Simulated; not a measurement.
**Run report: KVF$_{3}$, single-point calculation (part 1 of 2)**

System: KVF$_{3}$ (Pm-3m, 5 atoms in the cell).
Method: DFT PBEsol+U+J, spin-orbit coupling, plane waves, PAW, U = 8 eV, J = 0.9 eV on V atom 2 d.

The structure derives from an entry of the Crystallography Open Database. It belongs to a series of runs on one base structure; here: spin-orbit coupling, direction held. Figures and captions count atoms from 1; the log counts them from 0 in places.

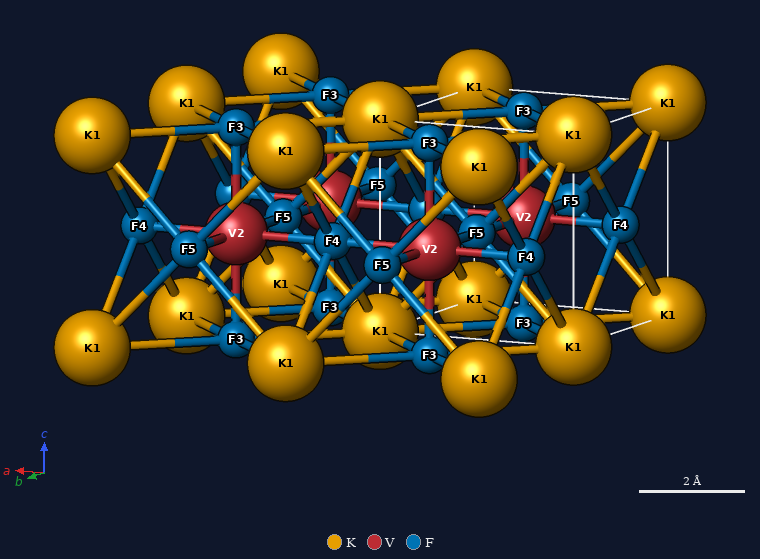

Figure 1. The input geometry (ball-and-stick view of the cell of the calculation, repeated 2 × 2 × 1, seen at an oblique angle; atoms are numbered from 1 in the order of the input).

**The input**
```yaml
crystal:
  lattice:
    - [4.13100039, 0.0, 0.0]
    - [0.0, 4.13100039, 0.0]
    - [0.0, 0.0, 4.13100039]
  atoms:
    - { symbol: K, position: [0.0, 0.0, 0.0] }
    - { symbol: V, position: [0.5, 0.5, 0.5], spin: 3.0, spin_axis: [0.57735, 0.57735, 0.57735] }
    - { symbol: F, position: [0.5, 0.5, 0.0] }
    - { symbol: F, position: [0.0, 0.5, 0.5] }
    - { symbol: F, position: [0.5, 0.0, 0.5] }
basis:
  ecutwfc: 420
  ecutrho_ratio: 4
kpoints:
  mp_grid: { grid: [5, 5, 5] }
hamiltonian:
  xc: pbesol
  hubbard:
    sites:
      - { site: 1, l: d, u: 8.0, j: 0.9, starting_ns: [{ occupation_matrix: s1 }] }
    occupation_matrices:
      s1:
        spinor_matrix:
          - [[0.02, 0.0], [0.0, 0.0], [0.0, 0.0], [0.0, 0.0], [0.0, 0.0], [0.0, 0.0], [0.0, 0.0], [0.0, 0.0], [0.0, 0.0], [0.0, 0.0]]
          - [[0.0, 0.0], [0.76924, 0.0], [0.0, 0.0], [0.0, 0.0], [0.0, 0.0], [0.0, 0.0], [0.27424, -0.27424], [0.0, 0.0], [0.0, 0.0], [0.0, 0.0]]
          - [[0.0, 0.0], [0.0, 0.0], [0.76924, 0.0], [0.0, 0.0], [0.0, 0.0], [0.0, 0.0], [0.0, 0.0], [0.27424, -0.27424], [0.0, 0.0], [0.0, 0.0]]
          - [[0.0, 0.0], [0.0, 0.0], [0.0, 0.0], [0.02, 0.0], [0.0, 0.0], [0.0, 0.0], [0.0, 0.0], [0.0, 0.0], [0.0, 0.0], [0.0, 0.0]]
          - [[0.0, 0.0], [0.0, 0.0], [0.0, 0.0], [0.0, 0.0], [0.76924, 0.0], [0.0, 0.0], [0.0, 0.0], [0.0, 0.0], [0.0, 0.0], [0.27424, -0.27424]]
          - [[0.0, 0.0], [0.0, 0.0], [0.0, 0.0], [0.0, 0.0], [0.0, 0.0], [0.02, 0.0], [0.0, 0.0], [0.0, 0.0], [0.0, 0.0], [0.0, 0.0]]
          - [[0.0, 0.0], [0.27424, 0.27424], [0.0, 0.0], [0.0, 0.0], [0.0, 0.0], [0.0, 0.0], [0.22076, 0.0], [0.0, 0.0], [0.0, 0.0], [0.0, 0.0]]
          - [[0.0, 0.0], [0.0, 0.0], [0.27424, 0.27424], [0.0, 0.0], [0.0, 0.0], [0.0, 0.0], [0.0, 0.0], [0.22076, 0.0], [0.0, 0.0], [0.0, 0.0]]
          - [[0.0, 0.0], [0.0, 0.0], [0.0, 0.0], [0.0, 0.0], [0.0, 0.0], [0.0, 0.0], [0.0, 0.0], [0.0, 0.0], [0.02, 0.0], [0.0, 0.0]]
          - [[0.0, 0.0], [0.0, 0.0], [0.0, 0.0], [0.0, 0.0], [0.27424, 0.27424], [0.0, 0.0], [0.0, 0.0], [0.0, 0.0], [0.0, 0.0], [0.22076, 0.0]]
    ns_hold: { iters: 8 }
scf:
  occupations: { method: gaussian, width: 0.05 }
  lower_state_search: "off"
  max_iter: 150
output:
  forces: true
  stress: true
  eigenvalues: true
  populations: true
  hubbard: { sites: [{ site: 1, l: d }] }
magnetization:
  noncollinear: true
  spin_orbit: true
  spin_locking: { lock_directions: true }
```

Hardware: 4 threads of Arm Neoverse V1, 24 GiB of memory available, shared host.

Launched with:
```bash
dft run input.yaml --threads 4 --pin off --max-ram 6144MiB --backend cpu --events-out ev --progress --plain --runs-dir out
```

**Output**
```
Warning: output.stress: scf.convergence.dr2_threshold = 1e-7 eV (the SCF's general default) is looser than the 5e-10 eV advised for a printed stress (1e-10 eV for each atom of the cell: 5). What an SCF threshold leaves in a stress goes as its square root, and in the free energy as the threshold itself, and one threshold admits the most on a small cell: of the crystals measured, under no hybrid functional and no lock of the moments, on runs that ended without the residual-converged pass, on stresses that held no estimate of that error, the worst erred by over 100 MPa in a component at 1e-7 eV an atom and by under 5 at 1e-10. Set scf.convergence.dr2_threshold to 5e-10 eV or tighter. The threshold is an SCF's pass mark: one that does not reach it within its budget of iterations ends unconverged, or closes short of it on a stop that the run arms, and scf.convergence.dr2_threshold's page says what that costs each kind of run
Warning: output.stress: the lock of the moments that magnetization.spin_locking holds to the close lets an SCF meet its threshold on dr2 anywhere within the lock's freeze window, and the stress can move with the moments there: no threshold on dr2 bounds that. The window is the square root of the freeze energy over magnetization.spin_locking.lambda. Set magnetization.spin_locking.freeze_energy_tol to 1e-7 of magnetization.spin_locking.lambda or tighter (1e-7 eV at magnetization.spin_locking.lambda's default), and hold the SCF's own gates tight with it: the threshold on dr2 and, on a non-collinear run, whose gate on the magnetisation can be let go, scf.convergence.magnetization_residual_energy_tol, under 2e-7 eV over the cell's volume in cubic angstroms (a run under these bars is not thereby shown to hold its stress)
K: projections on atomic orbitals take those of the free atom [Ne] 3s2 3p6 4s1, of charge +0.00 (hamiltonian.pseudopotentials.projection_atoms); the dataset's partial waves leave at most 5.3e-11 of an orbital's norm unspanned inside its sphere
V: projections on atomic orbitals take those of the free atom [Ne] 3s2 3p6 3d3 4s2, of charge +0.00 (hamiltonian.pseudopotentials.projection_atoms); the dataset's partial waves leave at most 4.1e-10 of an orbital's norm unspanned inside its sphere
F: projections on atomic orbitals take those of the free atom [He] 2s2 2p5, of charge +0.00 (hamiltonian.pseudopotentials.projection_atoms); the dataset's partial waves leave at most 2.6e-12 of an orbital's norm unspanned inside its sphere
Engine: dft, aarch64-unknown-linux-gnu
Pseudopotentials: kind: paw_fr
Pseudopotential: K, paw_fr, valence charge 9, recommended cutoff 420 eV (normal), K.paw#standard-fr
Pseudopotential: V, paw_fr, valence charge 13, recommended cutoff 420 eV (normal), V.paw#standard-fr
Pseudopotential: F, paw_fr, valence charge 7, recommended cutoff 420 eV (normal), F.paw#standard-fr
Functional definition: PBEsol
  exchange = pbesol_x
  correlation = pbesol_c
Crystal: 5 atoms, lattice volume = 70.496 Å³
Basis set: ecut = 420 eV, 1357 PW (Γ), exchange–correlation on 60×60×60 points (8 copies of the dense FFT grid, shifted against one another)
Bands: 54, of which v1, the nominal top of the filled ones, is band 43 counted from 1 (42 counted from 0)
Symmetry: 6 space group operations + 6 with time reversal
Magnetic group: BNS 166.101 (UNI 1331), of the structure as read, at distance tolerance 4.1e-5 Å
k-points: 19 of 125 (time reversal used)
Projection manifold: j_resolved (fully-relativistic pseudo-atomic orbitals)
Non-local potential: K, projectors of the file, l = 0: 3, l = 1: 4, l = 2: 4
Non-local potential: V, projectors of the file, l = 0: 3, l = 1: 4, l = 2: 6, l = 3: 2
Non-local potential: F, projectors of the file, l = 0: 2, l = 1: 4, l = 2: 2
PAW form: soft (Blöchl's): semilocal exchange-correlation on the pseudo side does not see the compensation charge
PAW frozen core: K, regenerated for the run's functional, and the local potential with it (the file was generated under x = pbe(κ = 0.804, μ = 0.2195149727645171), c = pbe(β = 0.06672455060314922))
PAW frozen core: V, regenerated for the run's functional, and the local potential with it (the file was generated under x = pbe(κ = 0.804, μ = 0.2195149727645171), c = pbe(β = 0.06672455060314922))
PAW frozen core: F, regenerated for the run's functional, and the local potential with it (the file was generated under x = pbe(κ = 0.804, μ = 0.2195149727645171), c = pbe(β = 0.06672455060314922))
PAW one-centre angular grid: K, 110 points (default); XC on 64 Gauss nodes
PAW one-centre angular grid: V, 590 points (default); XC on 64 Gauss nodes
PAW one-centre angular grid: F, 110 points (default); XC on 64 Gauss nodes
Initial density: superposition of atomic densities (chi_scale 0.1, normalization cell, long waves kept (reshape's long-wave potential 0.00 eV rms))
Starting moments: Σ|m| = 3 μB on 1 of 5 sites
Initial wavefunctions: pseudopotential atomic-orbital guess
Functional: x = pbesol(κ = 0.804, μ = 0.12345679012345678), c = pbesol(β = 0.046)
```

Run time: the run behind this (5 atoms in its input) took 25 s of wall time on 4 threads of Arm Neoverse V1. The machine was shared with other jobs. The program was a development build.
